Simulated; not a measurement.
# TaCl₂F₃: single points with varied inputs

How do the results and run time of TaCl₂F₃ respond when the settings are drawn wide?

Computed with an electronic-structure code, Gaussian basis. Level: the settings change from run to run.

## 1. The relaxed structure

The geometry comes from an earlier relaxation with PBE0-D4 in a triple-zeta def2 set; it is a stationary point. Ta takes a core potential in def2 sets; no spin-orbit term is included.

SMILES `[F][Ta]([F])([F])([Cl])[Cl]`, 6 atoms, charge 0, spin multiplicity 1.

Atoms are counted from 1 here; the program's logs count them from 0.

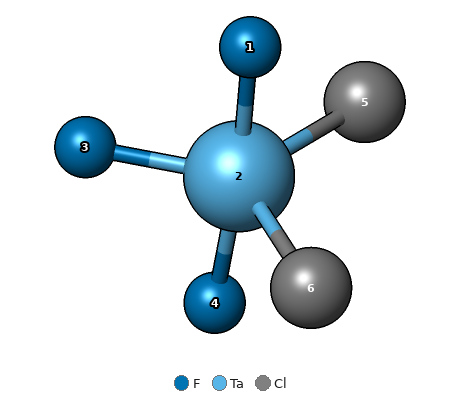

The geometry (colours as in the key); atoms are numbered from 1 in the order of the file.

Geometry (Å):

```xyz
6

F    -1.16503    0.67044   -1.30797
Ta   -0.03607   -0.05380    0.00188
F    -1.32613   -1.34461    0.28800
F     0.98189   -0.88914    1.33631
Cl    1.62433   -0.35041   -1.52113
Cl   -0.03679    1.90342    1.15681
```

## 2. HSE06/def2-TZVP

This run has D3(BJ) dispersion, relativity set to scalar.

Contents of in.yaml:

```yaml
crystal:
  periodic: [false, false, false]
  atoms:
    - {symbol: F, position_ang: [-1.165033, 0.670439, -1.307969]}
    - {symbol: Ta, position_ang: [-0.036072, -0.053795, 0.001881]}
    - {symbol: F, position_ang: [-1.326129, -1.344614, 0.287996]}
    - {symbol: F, position_ang: [0.981889, -0.889145, 1.336314]}
    - {symbol: Cl, position_ang: [1.624331, -0.350411, -1.521135]}
    - {symbol: Cl, position_ang: [-0.036787, 1.903424, 1.156812]}
basis:
  gaussian: {orbitals: def2-TZVP}
hamiltonian: {xc: {name: HSE06}, dispersion: d3bj, pseudopotentials: {relativity: scalar}}
output: {forces: true}
```

Command:

```bash
dft run in.yaml --threads 4 --pin off --events-out ev --progress --plain --max-ram 10444MiB
```

What it wrote:

```text
Functional definition: HSE06
  name "HSE06"
  cite "Heyd, Scuseria & Ernzerhof, J. Chem. Phys. 118, 8207 (2003) doi:10.1063/1.1564060"
  cite "Krukau, Vydrov, Izmaylov & Scuseria, J. Chem. Phys. 125, 224106 (2006) doi:10.1063/1.2404663"
  cite "Heyd & Scuseria, J. Chem. Phys. 120, 7274 (2004) doi:10.1063/1.1668634"
  cite "Ernzerhof & Perdew, J. Chem. Phys. 109, 3313 (1998) doi:10.1063/1.476928"
  cite "Perdew, Burke & Ernzerhof, Phys. Rev. Lett. 77, 3865 (1996) doi:10.1103/PhysRevLett.77.3865"
  parent pbe
  parameter a = 0.25
  parameter omega = 0.11/bohr
  # The whole range is PBE's own exchange, as in plane waves. The composition of these papers is wPBEh.
  exchange = pbe_x - a*pbe_x_sr(omega) + a*exact_x_sr(omega)
  correlation = pbe_c
1412 factors; their error is unknown
88 factors; integrals over basis functions are off by at most 3.2e-7 eV
mean field evaluation 1: about -34812.4335 eV, gradient 6.5e1 eV
mean field evaluation 2: about -34760.4879 eV, gradient 2.0e2 eV
mean field evaluation 4: about -34818.8752 eV, gradient 6.8e0 eV
mean field evaluation 8: about -34818.9863 eV, gradient 1.5e-1 eV
mean field evaluation 16: about -34819.0997 eV, gradient 1.3e-4 eV
mean field -34819.09968009 eV, -1279.5783120097 hartree, gradient 1.7e-5 eV, S^2 0.000000; 0 other end points of the search recorded, 0 dependent functions left out
the calculation of the forces begins
reference -34819.09972528 eV, -1279.5783136707 hartree; 37, 37 occupied and 170, 170 virtual orbitals, 1412 factors
Total energy: -34819.23819392 eV, -1279.5834022991 hartree
Relativity: scalar
Atom 0 at    -1.165033     0.670439    -1.307969 Å, force    -0.000355    -0.000788     0.000492 eV/Å
Atom 1 at    -0.036072    -0.053795     0.001881 Å, force     0.008238     0.008307    -0.001787 eV/Å
Atom 2 at    -1.326129    -1.344614     0.287996 Å, force     0.001567     0.001677    -0.000363 eV/Å
Atom 3 at     0.981889    -0.889145     1.336314 Å, force    -0.000846    -0.000378    -0.000089 eV/Å
Atom 4 at     1.624331    -0.350411    -1.521135 Å, force    -0.008461     0.001388     0.007636 eV/Å
Atom 5 at    -0.036787     1.903424     1.156812 Å, force    -0.000144    -0.010205    -0.005889 eV/Å
Dipole moment:     0.091999     0.092068    -0.020400 e Å
```

Run time: 1.7 s. Hardware: 4 threads of AMD EPYC 9R45, shared host; peak memory 0.71 GiB.

Largest force 0.012 eV/Å, dipole 0.63 D.

## 3. B97/def2-TZVPD

Changes to in.yaml since step 2:

```diff
@@ -10,4 +10,3 @@
 basis:
-  gaussian: {orbitals: def2-TZVP}
-hamiltonian: {xc: {name: HSE06}, dispersion: d3bj, pseudopotentials: {relativity: scalar}}
-output: {forces: true}
+  gaussian: {orbitals: def2-TZVPD}
+hamiltonian: {xc: {name: B97}}
```

Same command.

What it wrote:

```text
Functional definition: B97
  name "B97"
  cite "Becke, J. Chem. Phys. 107, 8554 (1997) doi:10.1063/1.475007"
  parameter cx = 0.1943
  parameter cx0 = 0.8094
  parameter cx1 = 0.5073
  parameter cx2 = 0.7481
  parameter css0 = 0.1737
  parameter css1 = 2.3487
  parameter css2 = -2.4868
  parameter cos0 = 0.9454
  parameter cos1 = 0.7471
  parameter cos2 = -4.5961
  exchange = spin_sum(e_x_unif_s*poly(b97_u_x, cx0, cx1, cx2)) + cx*exact_x
  correlation = spin_sum(e_c_pw_same_spin*poly(b97_u_same, css0, css1, css2))
      + integral(e_c_pw_opposite_spin*poly(b97_u_opposite, cos0, cos1, cos2))
1582 factors; their error is unknown
mean field evaluation 1: about -34748.0458 eV, gradient 6.9e1 eV
mean field evaluation 2: about -34689.0452 eV, gradient 2.1e2 eV
mean field evaluation 4: about -34755.2708 eV, gradient 7.0e0 eV
mean field evaluation 8: about -34755.3844 eV, gradient 1.7e-1 eV
mean field evaluation 16: about -34755.4525 eV, gradient 1.2e-4 eV
mean field -34755.45254715 eV, -1277.2393230159 hartree, gradient 1.2e-5 eV, S^2 0.000000; 0 other end points of the search recorded, 0 dependent functions left out
reference -34755.45259804 eV, -1277.2393248861 hartree; 37, 37 occupied and 218, 218 virtual orbitals, 1582 factors
Total energy: -34755.45259804 eV, -1277.2393248861 hartree
```

Run time: 2.8 s. Hardware: 4 threads of AMD EPYC 9R45, shared host; peak memory 0.76 GiB.

## 4. rPW86-PBE/def2-TZVPP

Changes to in.yaml since step 3:

```diff
@@ -10,3 +10,4 @@
 basis:
-  gaussian: {orbitals: def2-TZVPD}
-hamiltonian: {xc: {name: B97}}
+  gaussian: {orbitals: def2-TZVPP}
+hamiltonian: {xc: {name: rPW86-PBE}}
+output: {forces: true}
```

The command is unchanged.

What it wrote:

```text
Functional definition: rPW86-PBE
  name "rPW86-PBE"
  cite "Murray, Lee & Langreth, J. Chem. Theory Comput. 5, 2754 (2009) doi:10.1021/ct900365q"
  cite "Perdew, Burke & Ernzerhof, Phys. Rev. Lett. 77, 3865 (1996) doi:10.1103/PhysRevLett.77.3865"
  parent pbe
  exchange = rpw86_x
  correlation = pbe_c
1393 factors; their error is unknown
mean field evaluation 1: about -34790.5713 eV, gradient 7.5e1 eV
mean field evaluation 2: about -34662.6225 eV, gradient 2.9e2 eV
mean field evaluation 4: about -34798.2208 eV, gradient 1.4e1 eV
mean field evaluation 8: about -34798.6557 eV, gradient 1.8e-1 eV
mean field evaluation 16: about -34798.6320 eV, gradient 2.7e-4 eV
mean field -34798.63200355 eV, -1278.8261387705 hartree, gradient 6.8e-5 eV, S^2 0.000000; 0 other end points of the search recorded, 0 dependent functions left out
the calculation of the forces begins
reference -34798.63211796 eV, -1278.8261429750 hartree; 37, 37 occupied and 196, 196 virtual orbitals, 1393 factors
Total energy: -34798.63211796 eV, -1278.8261429750 hartree
Atom 0 at    -1.165033     0.670439    -1.307969 Å, force    -0.646144     0.400120    -0.737519 eV/Å
Atom 1 at    -0.036072    -0.053795     0.001881 Å, force     0.308955     0.309272    -0.068458 eV/Å
Atom 2 at    -1.326129    -1.344614     0.287996 Å, force    -0.727596    -0.727917     0.161353 eV/Å
Atom 3 at     0.981889    -0.889145     1.336314 Å, force     0.565972    -0.480340     0.755422 eV/Å
Atom 4 at     1.624331    -0.350411    -1.521135 Å, force     0.503574    -0.095265    -0.465089 eV/Å
Atom 5 at    -0.036787     1.903424     1.156812 Å, force    -0.004761     0.594129     0.354291 eV/Å
Dipole moment:     0.079920     0.079980    -0.017722 e Å
```

It took 2.2 s on 4 threads of AMD EPYC 9R45, shared host; peak memory 0.44 GiB.

Largest force 1.059 eV/Å, dipole 0.55 D.

## 5. B3LYP5/ANO-RCC-VTZP

Changes to in.yaml since step 4:

```diff
@@ -10,4 +10,4 @@
 basis:
-  gaussian: {orbitals: def2-TZVPP}
-hamiltonian: {xc: {name: rPW86-PBE}}
+  gaussian: {orbitals: ANO-RCC-VTZP}
+hamiltonian: {xc: {name: B3LYP5}}
 output: {forces: true}
```

Same command.

What it wrote:

```text
Functional definition: B3LYP5
  name "B3LYP5"
  cite "Stephens, Devlin, Chabalowski & Frisch, J. Phys. Chem. 98, 11623 (1994) doi:10.1021/j100096a001"
  cite "Becke, Phys. Rev. A 38, 3098 (1988) doi:10.1103/PhysRevA.38.3098"
  cite "Lee, Yang & Parr, Phys. Rev. B 37, 785 (1988) doi:10.1103/PhysRevB.37.785"
  cite "Vosko, Wilk & Nusair, Can. J. Phys. 58, 1200 (1980) doi:10.1139/p80-159"
  parameter a0 = 0.2
  parameter ax = 0.72
  parameter ac = 0.81
  exchange = (1 - a0 - ax)*slater_x + ax*b88_x + a0*exact_x
  correlation = (1 - ac)*vwn5_c + ac*lyp_c
1966 factors; integrals over basis functions are off by at most 7.0e-4 eV
mean field evaluation 1: about -457968.4757 eV, gradient 8.6e1 eV
mean field evaluation 2: about -457871.7852 eV, gradient 3.0e2 eV
mean field evaluation 4: about -457977.4675 eV, gradient 1.0e1 eV
mean field evaluation 8: about -457977.6601 eV, gradient 9.8e-1 eV
mean field evaluation 16: about -457977.6613 eV, gradient 7.5e-4 eV
mean field -457977.66126946 eV, -16830.3686232445 hartree, gradient 8.3e-5 eV, S^2 0.000000; 0 other end points of the search recorded, 0 dependent functions left out
the calculation of the forces begins
reference -457977.66157254 eV, -16830.3686343824 hartree; 67, 67 occupied and 195, 195 virtual orbitals, 1966 factors
Total energy: -457977.66157254 eV, -16830.3686343824 hartree
Relativity: scalar
Atom 0 at    -1.165033     0.670439    -1.307969 Å, force    -0.141252     0.073111    -0.149104 eV/Å
Atom 1 at    -0.036072    -0.053795     0.001881 Å, force     0.024498     0.024585    -0.005391 eV/Å
Atom 2 at    -1.326129    -1.344614     0.287996 Å, force    -0.081493    -0.081430     0.018058 eV/Å
Atom 3 at     0.981889    -0.889145     1.336314 Å, force     0.107106    -0.107248     0.156814 eV/Å
Atom 4 at     1.624331    -0.350411    -1.521135 Å, force     0.098653    -0.026377    -0.095707 eV/Å
Atom 5 at    -0.036787     1.903424     1.156812 Å, force    -0.007513     0.117359     0.075330 eV/Å
Dipole moment:     0.112863     0.112944    -0.025028 e Å
```

Run time: 14 s. Hardware: 4 threads of AMD EPYC 9R45, shared host; peak memory 1.4 GiB.

Largest force 0.218 eV/Å, dipole 0.78 D.

## 6. revPBE0/def2-SVP

Set apart from the defaults: atoms shaken by 0.03 Å.

Contents of in.yaml:

```yaml
crystal:
  periodic: [false, false, false]
  atoms:
    - {symbol: F, position_ang: [-1.163283, 0.696291, -1.264843]}
    - {symbol: Ta, position_ang: [-0.036662, 0.005833, 0.023782]}
    - {symbol: F, position_ang: [-1.343379, -1.358800, 0.285039]}
    - {symbol: F, position_ang: [1.008096, -0.885544, 1.302447]}
    - {symbol: Cl, position_ang: [1.636138, -0.364256, -1.448619]}
    - {symbol: Cl, position_ang: [-0.050052, 1.932344, 1.152690]}
basis:
  gaussian: {orbitals: def2-SVP}
hamiltonian: {xc: {name: revPBE0}}
output: {forces: true}
```

Same command.

What it wrote:

```text
Functional definition: revPBE0
  name "revPBE0"
  cite "Zhang & Yang, Phys. Rev. Lett. 80, 890 (1998) doi:10.1103/PhysRevLett.80.890"
  cite "Adamo & Barone, J. Chem. Phys. 110, 6158 (1999) doi:10.1063/1.478522"
  cite "Perdew, Burke & Ernzerhof, Phys. Rev. Lett. 77, 3865 (1996) doi:10.1103/PhysRevLett.77.3865"
  parameter a = 0.25
  parameter kappa = 1.245
  parameter beta = 0.06672455060314922
  exchange = (1 - a)*pbe_x(kappa = kappa, mu = beta*pi^2/3) + a*exact_x
  correlation = pbe_c(beta = beta)
1012 factors; integrals over basis functions are off by at most 7.0e-4 eV
mean field evaluation 1: about -34727.5742 eV, gradient 6.0e1 eV
mean field evaluation 2: about -34683.2200 eV, gradient 1.8e2 eV
mean field evaluation 4: about -34733.8462 eV, gradient 7.2e0 eV
mean field evaluation 8: about -34734.0931 eV, gradient 8.1e-1 eV
mean field evaluation 16: about -34734.0947 eV, gradient 1.1e-4 eV
mean field -34734.09467741 eV, -1276.4544357798 hartree, gradient 3.1e-5 eV, S^2 0.000000; 0 other end points of the search recorded, 0 dependent functions left out
the calculation of the forces begins
reference -34734.09473683 eV, -1276.4544379636 hartree; 37, 37 occupied and 73, 73 virtual orbitals, 1012 factors
Total energy: -34734.09473683 eV, -1276.4544379636 hartree
Atom 0 at    -1.163283     0.696291    -1.264843 Å, force    -0.750096     0.452204    -1.012739 eV/Å
Atom 1 at    -0.036662     0.005833     0.023782 Å, force    -0.549010    -2.366717     0.515664 eV/Å
Atom 2 at    -1.343379    -1.358800     0.285039 Å, force     0.776769     0.920050    -0.067374 eV/Å
Atom 3 at     1.008096    -0.885544     1.302447 Å, force     0.060376    -0.117272     0.494644 eV/Å
Atom 4 at     1.636138    -0.364256    -1.448619 Å, force     0.385695     0.131402    -0.581152 eV/Å
Atom 5 at    -0.050052     1.932344     1.152690 Å, force     0.076266     0.980332     0.650956 eV/Å
Dipole moment:     0.099963     0.234684    -0.015560 e Å
```

Wall time 0.7 s (4 threads of AMD EPYC 9R45, shared host); peak memory 0.28 GiB.

Largest force 2.484 eV/Å, dipole 1.23 D.

[end of part 1 of 2]
